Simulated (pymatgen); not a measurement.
# Neutron powder lines of Ba₂CaOsO₆

Ba₂CaOsO₆, cubic, space group Fm3̄m (No. 225); a = 8.359 Å. What is shown is a simulation from the crystal structure: neutrons of 2.41 Å, from 10° to 65°, kinematic theory, the atoms at rest. Lines under 1 % of the strongest are left out. Each line is drawn as a peak 0.17° wide.

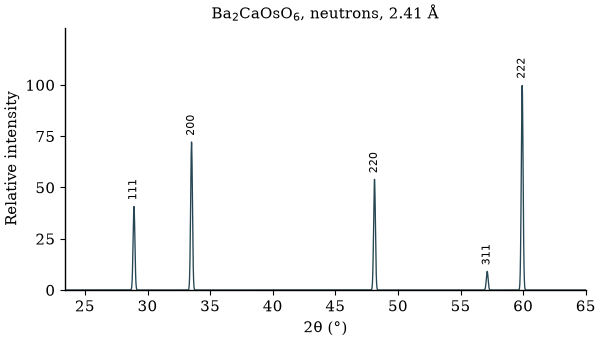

The highest line, (222), stands at 2θ = 59.92° (d = 2.413 Å). The next strongest, (200) at 33.51°, reaches 72 % of it. In a cubic cell a = d√(h² + k² + l²); (111) at 28.92° has d = 4.8261 Å and so gives a = 4.8261 × √3 = 8.359 Å. The first line, (111) at 28.92°, comes from the widest-spaced planes that reflect noticeably, 4.826 Å apart.

Measured cost: 2.8 s on 1 thread of Arm Neoverse N1, shared host (pymatgen, neutron powder pattern, Ba2CaOsO6).
